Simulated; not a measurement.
**Ga24N23 (charge +2): geometry relaxation (part 1 of 3)**

The run: geometry relaxation of Ga24N23 (defect cell, 47 atoms in the cell, total charge +2). Method and program: DFT PBE, scalar-relativistic, plane waves, PAW, spin-polarised.

The structure derives from a Materials Project entry. It belongs to a series of runs on one base structure; here: N vacancy (site b), charge +2, atoms relaxed at the host's cell, started again with a moment of 3 μB.

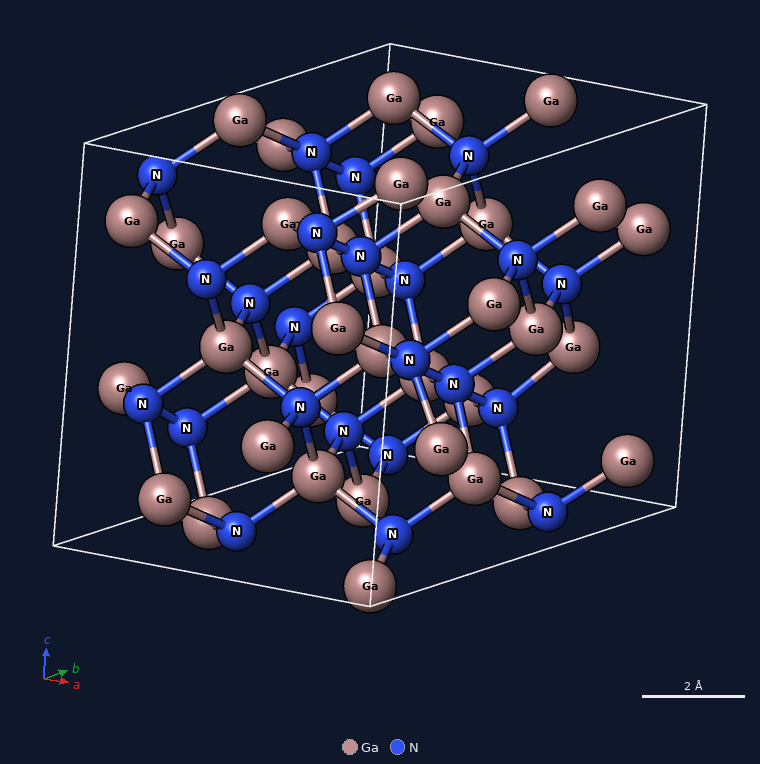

*The input geometry (ball-and-stick view of the cell of the calculation, seen at an oblique angle). An atom can appear more than once, as a periodic image.*

**Input file**
```yaml
crystal:
  lattice:
    - [-3.218370816, 5.5743817707, -5.2431684095]
    - [6.4367416318, 1.0e-10, -5.2431684095]
    - [-3.2183708159, -5.5743817708, -5.2431684095]
  atoms:
    - { symbol: Ga, position: [0.0150559379, 0.1817226046, 0.3483892713], spin: 0.75 }
    - { symbol: Ga, position: [0.6663870741, 0.3350267198, 0.5010143837] }
    - { symbol: Ga, position: [0.3329043993, 0.0019437303, 0.1648568717] }
    - { symbol: Ga, position: [0.1676810503, 0.8330537407, 0.5016933865] }
    - { symbol: Ga, position: [0.8315235384, 0.499571066, 0.1686103969] }
    - { symbol: Ga, position: [0.4999765131, 0.6646629366, 0.3343586274] }
    - { symbol: Ga, position: [0.1683600532, 0.334347717, -0.0002795926] }
    - { symbol: Ga, position: [0.8352770636, -0.001809795, 0.6662377326] }
    - { symbol: Ga, position: [0.4979962699, 0.1676919607, 0.8333098465] }
    - { symbol: Ga, position: [0.0010252941, 0.6666431798, 0.8313296032] }
    - { symbol: Ga, position: [0.6674292806, 0.8340959473, 0.0007626139] }
    - { symbol: Ga, position: [0.3340850341, 0.5007517007, 0.6674183674] }
    - { symbol: Ga, position: [0.0121797557, 0.8136635634, 0.1626141354], spin: 0.75 }
    - { symbol: Ga, position: [0.6469968967, -0.0040525312, 0.345513089], spin: 0.75 }
    - { symbol: Ga, position: [0.3354480708, 0.6647537934, -0.001138691] }
    - { symbol: Ga, position: [0.1701887395, 0.5011367991, 0.3341001708] }
    - { symbol: Ga, position: [0.8292808021, 0.1788464223, -0.01966977], spin: 0.75 }
    - { symbol: Ga, position: [0.4987291512, 0.3330777244, 0.1657782977] }
    - { symbol: Ga, position: [0.1664110577, -0.000888369, 0.8320624845] }
    - { symbol: Ga, position: [0.8324449644, 0.6653958179, 0.4997443911] }
    - { symbol: Ga, position: [0.4980871267, 0.8321946423, 0.6687814042] }
    - { symbol: Ga, position: [0.0007668375, 0.3368554061, 0.6678034658] }
    - { symbol: Ga, position: [0.6655279757, 0.5021147375, 0.8314204601] }
    - { symbol: Ga, position: [0.3344701324, 0.1674335041, 0.5035220728] }
    - { symbol: "N", position: [0.5424306784, 0.2089321133, 0.3739119868] }
    - { symbol: "N", position: [0.2080729254, 0.8757664403, 0.0408530359] }
    - { symbol: "N", position: [0.0405786534, 0.7090973451, 0.37559878] }
    - { symbol: "N", position: [0.7075197026, 0.3747395921, 0.042433107] }
    - { symbol: "N", position: [0.375113933, 0.5412428029, 0.2072651587] }
    - { symbol: "N", position: [0.0422654466, 0.2072453201, 0.8757640117] }
    - { symbol: "N", position: [0.7090997736, 0.8741863693, 0.5414062588] }
    - { symbol: "N", position: [0.3745761362, 0.0405984921, 0.7084472663] }
    - { symbol: "N", position: [0.8739318254, 0.5417805996, 0.7079094696] }
    - { symbol: "N", position: [0.5424319269, 0.7090985936, 0.8757652603] }
    - { symbol: "N", position: [0.2076270838, 0.3742937505, 0.5409604172] }
    - { symbol: "N", position: [0.2089230165, 0.0401088233, 0.3741295114] }
    - { symbol: "N", position: [0.8734421566, 0.2074628447, 0.5422563498] }
    - { symbol: "N", position: [0.5410308767, 0.8745957841, 0.207740499] }
    - { symbol: "N", position: [0.3747899627, 0.7079067594, 0.5409937908] }
    - { symbol: "N", position: [0.0407961781, 0.3755896832, 0.20677549] }
    - { symbol: "N", position: [0.7076960126, 0.5408476541, 0.3746445838] }
    - { symbol: "N", position: [0.3741809874, 0.2079779171, 0.041029346] }
    - { symbol: "N", position: [0.0413112504, 0.8743626793, 0.7075143207] }
    - { symbol: "N", position: [0.7079291175, 0.0410738324, 0.87436421] }
    - { symbol: "N", position: [0.2076604575, 0.5414566294, 0.874573426] }
    - { symbol: "N", position: [0.8744071657, 0.7076975434, 0.0412624508] }
    - { symbol: "N", position: [0.5412400927, 0.3743271242, 0.708123296] }
  host:
    lattice:
      - [3.2183708159, 0.0, 0.0]
      - [-1.609185408, 2.7871908854, 0.0]
      - [0.0, 0.0, 5.2431684095]
    atoms:
      - { symbol: Ga, position: [0.6666666667, 0.3333333333, 0.4991348631] }
      - { symbol: Ga, position: [0.3333333333, 0.6666666667, 0.9991348631] }
      - { symbol: "N", position: [0.6666666667, 0.3333333333, 0.8758651369] }
      - { symbol: "N", position: [0.3333333333, 0.6666666667, 0.3758651369] }
total_charge: 2
basis:
  ecutwfc: 420
  xc_grid: 2
kpoints:
  mp_grid: { grid: [2, 2, 2], shift: [0.0, 0.0, 0.0] }
hamiltonian:
  xc: pbe
scf:
  occupations: { method: gaussian, width: 0.01 }
output:
  forces: true
  stress: false
  eigenvalues: true
  populations: true
  charged_corrections:
    defect_position: [0.87471162, 0.04137829, 0.20804495]
    epsilon: [[10.4928, 0.0, 0.0], [0.0, 10.4928, 0.0], [0.0, 0.0, 11.6882]]
  write_density: true
  write_potential: true
  elf: true
  volumetric_format: npy
magnetization:
  spin_polarized: true
relax:
  adjacent_minimum: "off"
  f_tol: 0.025
  max_steps: 45
```

Hardware: 4 threads of Oxide Virtual Turin-like (Zen 5), 32 GiB of memory available, shared host.

Launch command:
```bash
dft run input.yaml --threads 4 --pin off --max-ram 10240MiB --backend cpu --events-out ev --progress --plain --runs-dir out
```

**What the program printed**
```
Engine: dft, x86_64-unknown-linux-gnu
Pseudopotentials: kind: paw
Pseudopotential: Ga, paw, valence charge 13, recommended cutoff 420 eV (normal), Ga.paw
Pseudopotential: N, paw, valence charge 5, recommended cutoff 420 eV (normal), N.paw
Functional definition: PBE
  parameter kappa = 0.804
  parameter beta = 0.06672455060314922
  exchange = pbe_x(kappa = kappa, mu = beta*pi^2/3)
  correlation = pbe_c(beta = beta)
Crystal: 47 atoms, lattice volume = 564.388 Å³
Basis set: ecut = 420 eV, 11057 PW (Γ), exchange–correlation on 120×120×120 points (8 copies of the dense FFT grid, shifted against one another)
Bands: 261, of which v1, the nominal top of the filled ones, is band 213 counted from 1 (212 counted from 0)
Symmetry: 3 space group operations
Space group: R3 (ITA 146), of the structure as read, at distance tolerance 8.3e-5 Å
Magnetic group: BNS 146.10 (UNI 1240), of the structure as read, at distance tolerance 8.3e-5 Å
k-points: 4 of 8
Non-local potential: Ga, projectors of the file, l = 0: 2, l = 1: 2, l = 2: 3, l = 3: 1
Non-local potential: N, projectors of the file, l = 0: 2, l = 1: 2, l = 2: 1
PAW form: soft (Blöchl's): semilocal exchange-correlation on the pseudo side does not see the compensation charge
PAW one-centre angular grid: Ga, 590 points (default); XC on 64 Gauss nodes
PAW one-centre angular grid: N, 110 points (default); XC on 64 Gauss nodes
Initial density: superposition of atomic densities (chi_scale 0.1, normalization cell, long waves kept (reshape's long-wave potential 0.17 eV rms))
Starting moments: Σ|m| = 3 μB on 4 of 47 sites
Initial wavefunctions: pseudopotential atomic-orbital guess
Functional: x = pbe(κ = 0.804, μ = 0.2195149727645171), c = pbe(β = 0.06672455060314922)
SCF iter   1: F=—  HF=-99681.380217 eV  |F-HF|=—  |Δ(HF+E_count)|=         —  Δρ=6.90e-2 (↑5.75e-2 ↓6.90e-2)  dr2=6.28e1  dr2_m=4.63e0  M=0.750 μB ∫|m|=0.772 μB  β_m=0.30  ethr=3.10e-3  ⟨swp⟩=6.0  Hψ=6700  notcnv=0  defer=33
preconditioner: auto → Resta (q_TF=auto, 2.602 Å⁻¹)  ε∞=4.6  [insulator: Δε(μ)=0.060 eV  Ē_g=17.020 eV  σ=0.010 eV  W_gap=0.67  n_scr=166 (ndim 8)  ℏωp=32.2 eV  f_vac=0.000  D(μ)=19.28/eV (n_scr^D=154)  ε∞_Penn≈4.6]
spin=Collinear: Resta preconditioning applied to the charge; magnetization (m = ρ↑ − ρ↓) channel mixes plain (no charge-response kernel on spin).
SCF iter   2: F=—  HF=-99668.457498 eV  |F-HF|=—  |Δ(HF+E_count)|=    1.29e1  Δρ=4.25e-2 (↑3.39e-2 ↓4.25e-2)  dr2=1.88e1  dr2_m=2.29e0  M=0.750 μB ∫|m|=0.769 μB  β_m=0.30  ethr=3.10e-3  ⟨swp⟩=2.0  Hψ=2915  notcnv=0  defer=350
SCF iter   3: F=—  HF=-99663.715114 eV  |F-HF|=—  |Δ(HF+E_count)|=    4.74e0  Δρ=2.20e-2 (↑1.86e-2 ↓2.20e-2)  dr2=2.49e0  dr2_m=1.13e0  M=0.750 μB ∫|m|=0.768 μB  β_m=0.30  ethr=3.10e-3  ⟨swp⟩=2.4  Hψ=3338  notcnv=0  defer=347
SCF iter   4: F=—  HF=-99663.205417 eV  |F-HF|=—  |Δ(HF+E_count)|=   5.10e-1  Δρ=1.14e-2 (↑1.14e-2 ↓1.03e-2)  dr2=1.43e-1  dr2_m=5.66e-1  M=0.750 μB ∫|m|=0.764 μB  β_m=0.30  ethr=5.85e-4  ⟨swp⟩=3.0  Hψ=3900  notcnv=0  defer=348
SCF iter   5: F=—  HF=-99663.286072 eV  |F-HF|=—  |Δ(HF+E_count)|=   8.07e-2  Δρ=8.46e-3 (↑8.46e-3 ↓7.10e-3)  dr2=6.63e-2  dr2_m=2.83e-1  M=0.750 μB ∫|m|=0.765 μB  β_m=0.30  ethr=3.37e-5  ⟨swp⟩=2.1  Hψ=2187  notcnv=0  defer=348
SCF iter   6: F=—  HF=-99663.348444 eV  |F-HF|=—  |Δ(HF+E_count)|=   6.24e-2  Δρ=5.32e-3 (↑5.14e-3 ↓5.32e-3)  dr2=1.91e-3  dr2_m=1.41e-1  M=0.750 μB ∫|m|=0.767 μB  β_m=0.30  ethr=1.56e-5  ⟨swp⟩=2.0  Hψ=3480  notcnv=0  defer=348
SCF iter   7: F=—  HF=-99663.358855 eV  |F-HF|=—  |Δ(HF+E_count)|=   1.04e-2  Δρ=3.75e-3 (↑3.64e-3 ↓3.75e-3)  dr2=6.10e-4  dr2_m=7.02e-2  M=0.750 μB ∫|m|=0.769 μB  β_m=0.30  ethr=4.49e-7  ⟨swp⟩=2.2  Hψ=3493  notcnv=0  defer=348
Mixer restart at iter 7: flushing history
spin-set hold released at iteration 7 (site moments contracting): the magnetisation degrees of freedom join the quasi-Newton model from the next iteration; the mixer history was flushed
SCF iter   8: F=—  HF=-99663.364528 eV  |F-HF|=—  |Δ(HF+E_count)|=   5.67e-3  Δρ=2.65e-3 (↑2.57e-3 ↓2.65e-3)  dr2=3.70e-4  dr2_m=3.51e-2  M=0.750 μB ∫|m|=0.771 μB  β_m=0.65  ethr=1.43e-7  ⟨swp⟩=2.6  Hψ=3312  notcnv=0  defer=348
SCF iter   9: F=—  HF=-99663.371371 eV  |F-HF|=—  |Δ(HF+E_count)|=   6.84e-3  Δρ=7.50e-5 (↑7.50e-5 ↓6.14e-5)  dr2=4.48e-5  dr2_m=1.22e-5  M=0.750 μB ∫|m|=0.782 μB  β_m=0.82  ethr=8.70e-8  ⟨swp⟩=3.1  Hψ=4077  notcnv=0  defer=348
SCF iter  10: F=—  HF=-99663.371338 eV  |F-HF|=—  |Δ(HF+E_count)|=   3.29e-5  Δρ=3.04e-5 (↑2.74e-5 ↓3.04e-5)  dr2=1.28e-5  dr2_m=1.78e-6  M=0.750 μB ∫|m|=0.783 μB  β_m=0.91  ethr=3.68e-9  ⟨swp⟩=16.4  Hψ=21123  notcnv=0
SCF iter  11: F=—  HF=-99663.371356 eV  |F-HF|=—  |Δ(HF+E_count)|=   1.73e-5  Δρ=2.10e-5 (↑2.10e-5 ↓2.05e-5)  dr2=9.06e-6  dr2_m=1.54e-7  M=0.750 μB ∫|m|=0.784 μB  β_m=0.76  ethr=3.00e-9  ⟨swp⟩=11.0  Hψ=18418  notcnv=0
SCF iter  12: F=-99663.371355 eV  HF=-99663.371354 eV  |F-HF|=4.38e-7  |Δ(HF+E_count)|=   1.54e-6  Δρ=5.08e-6 (↑5.08e-6 ↓4.55e-6)  dr2=5.14e-7  dr2_m=1.11e-8  M=0.750 μB ∫|m|=0.784 μB  ethr=2.13e-9  ⟨swp⟩=9.8  Hψ=17411  notcnv=0
SCF 1 converged in 12 iterations: F = -99663.371355 eV  dr2 = 5.14e-7
  greatest PAW one-centre occupation: 0.995 electrons in one spin orbital (limit 2), on the Ga atom at site 13 (counted from 0), in its partial waves of l = 2
relax step   1: F+E_penalty+E_count = -99663.37135461 eV  Δ(F+E_penalty+E_count) = +0.000e0 eV  max|allowed force component| = 9.227e-3 eV/Å  Δτ_max = 0.0000 Å  (12 SCF iters, dr2 threshold 1.56e-5 eV, accepted)
Initial density: handed on by an earlier stage of this run
Starting moments: Σ|m| = 3 μB on 4 of 47 sites; this step starts from the density that it was given
Initial wavefunctions: those handed on with the density
iter 1 solved again at ethr=1.21e-10 eV; its pass at ethr=3.10e-3 eV (dr2=5.16e-7 eV) is discarded
SCF iter   1: F=—  HF=-99663.371354 eV  |F-HF|=—  |Δ(HF+E_count)|=         —  Δρ=5.09e-6 (↑5.09e-6 ↓4.56e-6)  dr2=5.15e-7  dr2_m=1.11e-8  M=0.750 μB ∫|m|=0.784 μB  β_m=0.30  ethr=1.21e-10  ⟨swp⟩=1.0  Hψ=4880  notcnv=0
preconditioner: auto → Resta (q_TF=auto, 2.602 Å⁻¹)  ε∞=4.9  [insulator: Δε(μ)=0.384 eV  Ē_g=16.287 eV  σ=0.010 eV  W_gap=0.67  n_scr=166 (ndim 8)  ℏωp=32.2 eV  f_vac=0.013  D(μ)=19.29/eV (n_scr^D=154)  ε∞_Penn≈4.9]
spin=Collinear: Resta preconditioning applied to the charge; magnetization (m = ρ↑ − ρ↓) channel mixes plain (no charge-response kernel on spin).
SCF iter   2: F=—  HF=-99663.371354 eV  |F-HF|=—  |Δ(HF+E_count)|=   1.67e-7  Δρ=3.78e-6 (↑3.78e-6 ↓3.70e-6)  dr2=3.17e-7  dr2_m=7.16e-9  M=0.750 μB ∫|m|=0.784 μB  β_m=0.63  ethr=1.21e-10  ⟨swp⟩=2.0  Hψ=2578  notcnv=0
iter 3 did not close the SCF: its close was put off for a magnetic moment that had not settled (scf_convergence_deferred on its scf_iter line)
SCF iter   3: F=-99663.371355 eV  HF=-99663.371355 eV  |F-HF|=4.04e-8  |Δ(HF+E_count)|=   3.84e-7  Δρ=1.65e-6 (↑1.65e-6 ↓1.57e-6)  dr2=6.39e-8  dr2_m=8.19e-10  M=0.750 μB ∫|m|=0.785 μB  β_m=0.63  ethr=2.35e-11  ⟨swp⟩=5.0  Hψ=11420  notcnv=0
SCF iter   4: F=-99663.371355 eV  HF=-99663.371355 eV  |F-HF|=1.96e-9  |Δ(HF+E_count)|=   6.85e-8  Δρ=3.68e-7 (↑3.68e-7 ↓3.46e-7)  dr2=2.41e-9  dr2_m=2.27e-11  M=0.750 μB ∫|m|=0.785 μB  ethr=1.50e-11  ⟨swp⟩=5.8  Hψ=12468  notcnv=0
SCF 2 converged in 4 iterations: F = -99663.371355 eV  dr2 = 2.41e-9
  greatest PAW one-centre occupation: 0.995 electrons in one spin orbital (limit 2), on the Ga atom at site 12 (counted from 0), in its partial waves of l = 2
relax step   2: F+E_penalty+E_count = -99663.37135479 eV  Δ(F+E_penalty+E_count) = -1.834e-7 eV  max|allowed force component| = 9.175e-3 eV/Å  Δτ_max = 0.0000 Å  (4 SCF iters, accepted)
```

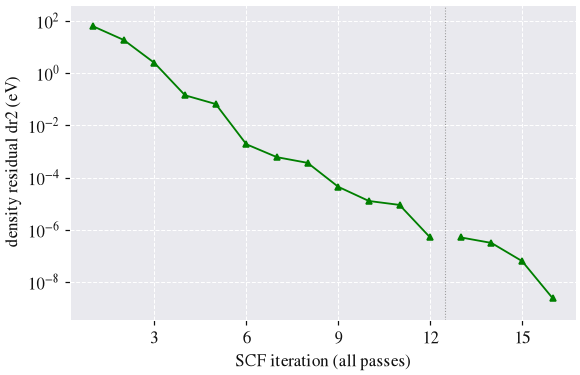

*Convergence of the self-consistent field: density residual dr2 against the SCF iteration. The dotted lines part the SCF passes of the relaxation: geometry steps, rejected trials and re-solves on a re-selected basis.*

The passes take 12 and 4 iterations.

```
SCF converged after 4 iterations
Magnetization: 0.7500 μB (212.8750 up, 212.1250 down)
Absolute magnetization: 0.7890 μB (∫|ρ↑−ρ↓|, with the PAW one-centre terms)
Spin contamination: 0.0036 ħ² per cell (⟨S²⟩ above its minimum at these occupations)
Per-site moments (μB) at R_I (Å): [(0.007312751049942088, 0.7896440187699473), (6.3641854354214e-5, 0.8072794555820604), (0.0003261784979929837, 0.8041399701904964), (6.364185435436896e-5, 0.8072794555820603), (0.00032617849799287664, 0.8041399701904955), (0.00037925886195337775, 0.8082884906137542), (6.36418543541771e-5, 0.8072794555820605), (0.0003261784979931233, 0.8041399701904964), (0.00037925886195294966, 0.8082884906137541), (0.00037925886195318715, 0.8082884906137549), (0.00075429532396027, 0.810071605595102), (-7.244762551599255e-5, 0.8107635649615047), (0.009679915201765955, 0.7904161743232411), (0.009679915201765898, 0.7904161743232406), (0.000962703493646758, 0.8081058404666659), (0.0016067054743066236, 0.8045577255892737), (0.009679915201766028, 0.7904161743232412), (0.0002048799943666467, 0.8097492918772548), (0.0002048799943665676, 0.8097492918772541), (0.00020487999436685376, 0.8097492918772544), (0.0009627034936466637, 0.8081058404666667), (0.0016067054743067188, 0.8045577255892731), (0.0009627034936467425, 0.8081058404666653), (0.0016067054743065246, 0.8045577255892735), (0.017150150741158166, 0.7908422999288601), (0.01741102462201663, 0.7904161743232411), (0.017150150741158176, 0.7908422999288593), (0.017411024622016862, 0.7904161743232412), (0.0025547762829497304, 0.8045577255892737), (0.017150150741158113, 0.7908422999288606), (0.017411024622016658, 0.7904161743232406), (0.002554776282949688, 0.8045577255892735), (0.0025547762829496736, 0.8045577255892731), (0.007462771777007455, 0.8081058404666653), (0.006979140654938358, 0.8083144407020707), (0.014536848530033383, 0.7896440187699473), (0.014536848530033465, 0.7896440187699475), (0.01653060817980424, 0.7930008825969082), (0.0005422589341070423, 0.8077746550047864), (0.014536848530033316, 0.7896440187699473), (2.7974076751333176e-6, 0.8041399701904955), (2.7974076750245865e-6, 0.8041399701904964), (2.797407674940978e-6, 0.8041399701904964), (0.016530608179804243, 0.7930008825969084), (0.0005422589341071648, 0.8077746550047862), (0.01653060817980421, 0.7930008825969069), (0.0005422589341070124, 0.807774655004787)]
Free energy (F): -99663.371355 eV
Harris-Foulkes:  -99663.371355 eV  (|F-HF|=1.96e-9)
Internal energy: -99663.370390 eV  (E = F + TS)
E sigma→0 (E₀):  -99663.370872 eV
Entropy (-TS):   -0.000965 eV (-0.021 meV/atom)
Fermi energy:    9.531244 eV
--- Per-component energies (eV) ---
  E_band       = -380.499311
  E_kinetic    = 5747.646016
  E_local      = -48059.169895  (includes V_loc(G=0)·N_el)
  E_nonlocal   = 11330.071064
  E_hartree    = 22090.823592
  E_xc         = -3001.240054
  E_vxc        = -3103.513459  (∫ρ·V_xc dr)
  E_paw        = -50758.428728  (= ΣΔE_a)
  E_vpaw       = -10477.172972  (= ΣTr[D̂ρ^β])
  E_aug_tail   = 0.001310  (compensation charges beyond the density's cutoff)
  E_ewald      = -37013.073694
  E_smearing   = -0.000965  (= −TS)
  E_closure    = -0.000000  (closes the sum)
  E_deformation_potential = 34.575501  (in the stress; not in F)
  Σ components = -99663.371355   (vs F -99663.371355, Δ=0.00e0)
```

The PBE relaxation behind this (47 atoms in its input) needed 87 s (wall time) on 4 threads of virtual AMD Turin (Zen 5). The machine was shared, so the time is rough. The program was a development build.
